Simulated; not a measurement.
# The (100) face of CsCl-type SnSb (slab Sn3Sb2): surface electronic structure, part 4 of 4

How far below the vacuum do the levels of the (100) face of CsCl-type SnSb (slab Sn3Sb2) lie, and where along the normal do they sit? Spin–orbit coupling is left out of the bands unless a step names it.

DFT, LDA, plane-wave PAW, default files, scalar-relativistic.

So far, work function, upper face (eV): step 3 (relaxing the atoms) 4.20; step 4 (bands by layer) 4.13.

## 5. Before relaxation

The unrelaxed cell shows how much of the result comes from relaxation.

Contents of input.yaml:

```yaml
crystal:
  lattice:
    - [3.502, 0.0, 0.0]
    - [0.0, 3.502, 0.0]
    - [0.0, 0.0, 23.004]
  atoms:
    - { symbol: Sn, position: [0.5, 0.5, 0.652234394] }
    - { symbol: Sb, position: [1.0, 1.0, 0.576117197] }
    - { symbol: Sn, position: [0.5, 0.5, 0.5] }
    - { symbol: Sb, position: [1.0, 1.0, 0.423882803] }
    - { symbol: Sn, position: [0.5, 0.5, 0.347765606] }
kpoints:
  mp_grid: { grid: [10, 10, 1] }
scf:
  occupations: { method: fermi_dirac, width: 0.05 }
  n_extra_bands: 9
hamiltonian:
  xc: lda
  pseudopotentials: { kind: paw }
output:
  forces: true
  write_potential: true
  volumetric_format: []
  efg: { contact_densities: true }
  dos:
    projected: true
    de: 0.05
    e_range: [-30, 12]
    method: { smearing: { sigma: 0.15, scheme: gaussian } }
  eigenstates:
    kpoints:
      - [0.5, 0.5, 0.0]
      - [0.475, 0.475, 0.0]
      - [0.45, 0.45, 0.0]
      - [0.425, 0.425, 0.0]
      - [0.4, 0.4, 0.0]
      - [0.375, 0.375, 0.0]
      # [... 40 more points ...]
      - [0.5, 0.42857143, 0.0]
      - [0.5, 0.46428571, 0.0]
    e_range: [-8.0, 4.0]
    unfold:
      supercell_matrix: [[1, 0, 0], [0, 1, 0], [0, 0, 1]]
      layers:
        axis: 3
        edges: [0.173883, 0.442912, 0.443012, 0.556988, 0.557088, 0.826117]
```

Launch:

```
> dft run input.yaml --threads 4 --pin off --max-ram 8192MiB --backend cpu --events-out ev --progress --plain --runs-dir out
```

Numbers of over 12 decimals in the logs are rounded to 6 here.

The program printed:

```text
[...]
Crystal: 5 atoms, lattice volume = 282.121 Å³
Basis set: ecut = 420 eV, 5497 PW (Γ)
Bands: 45, of which v1, the nominal top of the filled ones, is band 36 counted from 1 (35 counted from 0)
Symmetry: 16 space group operations
[...]
k-points: 21 of 100
[...]
SCF iter   1: F=—  HF=-30308.577856 eV  |F-HF|=—  |Δ(HF+E_count)|=         —  Δρ=4.91e-3  dr2=8.47e-2  ethr=1.77e-3  ⟨swp⟩=10.3  Hψ=4465  notcnv=0  defer=7
[...]
SCF iter   7: F=-30308.558111 eV  HF=-30308.558111 eV  |F-HF|=2.43e-9  |Δ(HF+E_count)|=   9.76e-8  Δρ=1.60e-6  dr2=5.49e-9  ethr=1.39e-10  ⟨swp⟩=20.0  Hψ=7812  notcnv=0
the search or the solves at the SCF's close seem to have found levels that the self-consistency loop had missed (the run counts 1). By its estimate they hold under 1e-12 electrons; where the run keeps them, the occupations were computed again with them
SCF 1 converged in 7 iterations: F = -30308.558111 eV  dr2 = 5.49e-9
[...]
SCF converged after 7 iterations
Free energy (F): -30308.558111 eV
[...]
Internal energy: -30308.540849 eV  (E = F + TS)
E sigma→0 (E₀):  -30308.549480 eV
Entropy (-TS):   -0.017261 eV (-3.452 meV/atom)
Fermi energy:    2.920832 eV
[...]
--- Forces (eV/Å), atoms counted from 1 ---
  atom   1  Sn     0.00000000     0.00000000     0.57361213
  atom   2  Sb     0.00000000     0.00000000     0.85392137
  atom   3  Sn    -0.00000000    -0.00000000     0.00000000
  atom   4  Sb     0.00000000     0.00000000    -0.85392137
  atom   5  Sn     0.00000000     0.00000000    -0.57361213
  max |Σ_I F_I| component: 1.11e-16 eV/Å
[...]
atom   1  Sn V_zz =    -4.447400   η = 0.0000   by run symmetry: allowed
            electrostatic potential = -8165.094147 V   contact ρ = 1231522.073142 e/Å³
  atom   2  Sb V_zz =    -3.028006   η = 0.0000   by run symmetry: allowed
            electrostatic potential = -8401.747613 V   contact ρ = 1344779.702834 e/Å³
  atom   3  Sn V_zz =    +5.894672   η = 0.0000   by run symmetry: allowed
            electrostatic potential = -8165.162061 V   contact ρ = 1231510.777229 e/Å³
  atom   4  Sb V_zz =    -3.028006   η = 0.0000   by run symmetry: allowed
            electrostatic potential = -8401.747613 V   contact ρ = 1344779.702834 e/Å³
  atom   5  Sn V_zz =    -4.447400   η = 0.0000   by run symmetry: allowed
            electrostatic potential = -8165.094147 V   contact ρ = 1231522.073142 e/Å³
--- Band table (eV; the first three rows and the last of 21) ---
  k-point 0: bands = [... 32 lower, 1.7218, 2.5791, 3.0328, 3.0328, 4.0050, 6.0313, 6.0313, 6.0672, ... 5 higher]
  k-point 1: bands = [... 32 lower, 1.8400, 1.8639, 3.1530, 3.3791, 4.3717, 4.9934, 6.1417, 6.4941, ... 5 higher]
  k-point 2: bands = [... 32 lower, 1.9738, 2.2237, 2.2843, 3.5037, 4.3219, 4.7704, 5.7811, 6.4570, ... 5 higher]
  k-point 20: bands = [... 32 lower, -1.6137, -1.6137, 0.7689, 1.0593, 1.0593, 2.0097, 3.1856, 3.4052, ... 5 higher]
```

Elapsed: 21 s, on 4 threads of Arm Neoverse N1, shared host; peak memory 0.88 GiB.

This step gave:

| Item | Value |
| --- | --- |
| free energy | -30308.5581 eV |
| energy at zero smearing | -30308.5495 eV |
| smearing term TS | 0.01726 eV |
| Fermi energy | 2.921 eV |
| share of occupied states in no projected shell | 0.0038 of the occupied states in the window |
| DOS at the Fermi level | 2.172 states/eV/cell |
| work function, upper face | 4.391 eV |
| work function, lower face | 4.391 eV |

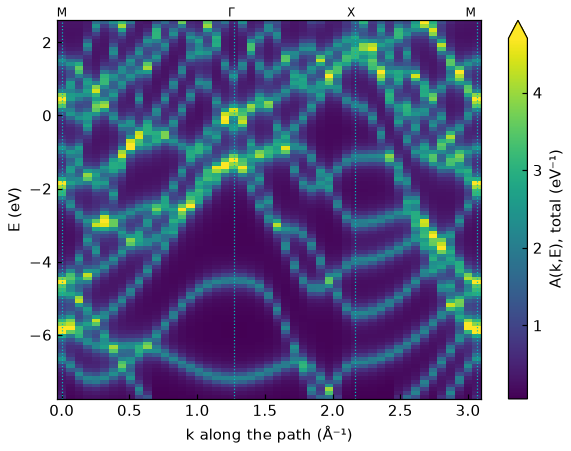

A(k,E), total over k along the path and E. Zero: Fermi level.

Peaks of A(k,E) at the labelled points: for each region the eleven nearest the zero at most, each over 6 % of that point's highest, and the highest may be left out; weight and spread sum the levels within three half widths or 0.3 eV, so near peaks share levels. Peaks of the spectral function, the first 40 of 70 rows:

```csv
point,weight on,E (eV),A (1/eV),weight near the peak,rms spread of levels (eV)
M,total,-6.66,2.392,1,0
M,total,-5.88,5.09,3,0.109
M,total,-4.8,3.217,3,0.143
M,total,-4.54,4.808,3,0.143
M,total,-1.86,4.807,3,0.137
M,total,-0.92,2.367,1,0
M,total,0.48,5.057,3,0.104
M,total,1.48,2.31,1,0
M,top,-6.64,0.529,0.206,0
M,top,-5.86,1.514,1.013,0.115
M,top,-5.68,1.462,1.013,0.115
M,top,-4.54,2.038,1.223,0.138
M,top,-1.86,1.596,0.955,0.132
M,top,-0.92,0.783,0.329,0
M,top,0.48,2.009,1.138,0.098
M,top,1.48,1.059,0.466,0
M,middle,-6.66,1.334,0.587,0
M,middle,-5.88,2.083,0.972,0.042
M,middle,-4.82,0.782,0.552,0.151
M,middle,-4.56,0.729,0.552,0.151
M,middle,-2.12,1.264,1.091,0.142
M,middle,-1.88,1.615,1.091,0.142
M,middle,-0.92,0.799,0.342,0
M,middle,0.3,1.069,0.722,0.11
M,middle,0.46,1.051,0.722,0.11
M,middle,1.48,0.191,0.067,0
Γ,total,-7.2,2.139,1,0
Γ,total,-4.5,2.155,1,0
Γ,total,-1.2,4.985,3,0.114
Γ,total,-0.34,2.754,1,0
Γ,total,0.1,4.59,3,0.214
Γ,total,1.08,2.324,1,0
Γ,top,-7.2,0.82,0.384,0
Γ,top,-4.5,0.831,0.386,0
Γ,top,-1.22,1.43,0.913,0.118
Γ,top,-0.32,0.859,1.142,0.197
Γ,top,0.12,1.915,0.853,0
Γ,top,1.08,0.935,0.406,0
Γ,middle,-7.2,0.497,0.232,0
Γ,middle,-4.5,0.493,0.228,0
```

The planar mean, electrostatic potential oscillates, so the rows of the table below give means over windows of 2.5 Å about each position, cut where the curve ends. Its maxima inside the range that stand out by 2 % of the span (Å: eV): 7.9: -1.45, 11.5: -1.75, 15.1: -1.45. Its minima: 7.5: -2.85, 9.8: -7.52, 13.2: -7.52, 15.5: -2.85.

From the Fermi level. Table of planar mean, electrostatic potential by z; means over each step:

```csv
z (Å),"planar mean, electrostatic potential (eV)"
0.0,4.39
2.5,4.39
5.0,4.30
7.5,-0.909
10.0,-5.96
12.5,-5.26
15.0,-2.71
17.5,4.07
20.0,4.39
22.5,4.39
```

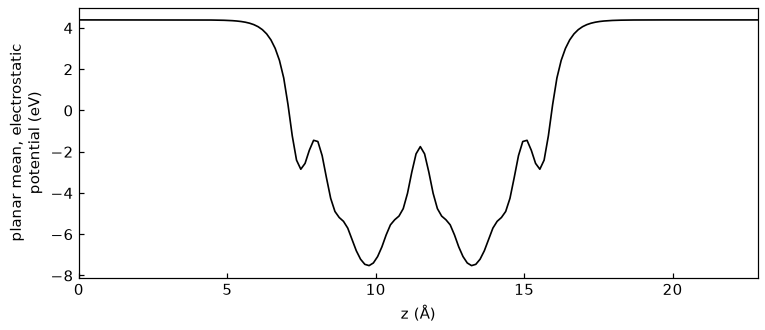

Planar mean, electrostatic potential against z.

Levels are drawn here with a half width of 0.15 eV, so heights of A(k,E) don't compare between steps with other widths.

Side by side:

```csv
quantity,this run,base run,difference
"work function, upper face (eV)",4.3913,4.1314,0.260
"work function, lower face (eV)",4.3913,4.1314,0.260
DOS at the Fermi level (states/eV/cell),2.1722,2.3181,-0.146
```

One result that differs is the work function, upper face, 4.39 eV against 4.13 eV.

## 6. What came out

```
work function          : 4.13 eV
states held at the top : 1.14 eV at M (47 % on each face)
```

What this shows: The Fermi level of the (100) face of CsCl-type SnSb (slab Sn3Sb2) lies 4.13 eV below the vacuum. 1 level of weight over 0.3 between −3.0 and 2.6 eV at the labelled points keeps to the outer layers (over 36 % in the top region, under 6 % in the middle), as surface states do (in so thin a slab a quantum-well level with a node in the middle can look the same); it lies at 1.14 eV (M), an empty state that only inverse or two-photon photoemission would see. At 21.2 eV the valence spectrum has its highest listed peaks within 10.8 eV at 1.3 eV (Sb 5p), 3.0 eV (Sb 5p), 4.0 eV (Sb 5p) and 7.2 eV (Sb 5p). At 1486.7 eV the valence spectrum has its highest listed peaks within 13 eV at 1.3 eV (mixed, Sb 5p leading), 2.4 eV (mixed, Sb 5p leading), 3.0 eV (mixed, Sb 5p leading), 4.0 eV (mixed, Sb 5p leading) and 7.0 eV (Sn 5s), and the deeper Sn 4d line at 21.6 eV is higher still (without the spin–orbit splitting that a measurement shows). The shell named is the one with most of the intensity, cross sections included, not always the one with most states there. In the main run, from 1486.7 eV towards hard X-rays the Sn 5s share grows by 9 points, as its cross section falls more slowly with photon energy than those of the shells it gains on. With the starting positions, the work function moves from 4.13 to 4.39 eV. Semilocal functionals put filled localised shells such as Sn 4d too near the top of the filled states. Small or evenly spaced maxima in the DOS and spectra can be ripples of the k-mesh or the slab's few quantum-well levels. Spin–orbit coupling is left out, which matters for the heavy atoms here. The slab's own atoms span 7.7 Å, so bulk bands appear as a few quantum-well levels, and states of the two faces can mix.

[Logs are printed without paths, hosts, clocks, repeated set-up lines and the standing remarks that a program may print on its own settings, such as how far it seeks lower states.]

[Hosts, paths, dates, database ids (printed as entryN), source tags and the programs' standing remarks are cut or masked in the printed files.]

[Maps of the electrostatic potential energy from the program leave out the sawtooth potential of an applied field or a dipole correction, so their vacuum need not be flat; work functions include it.]
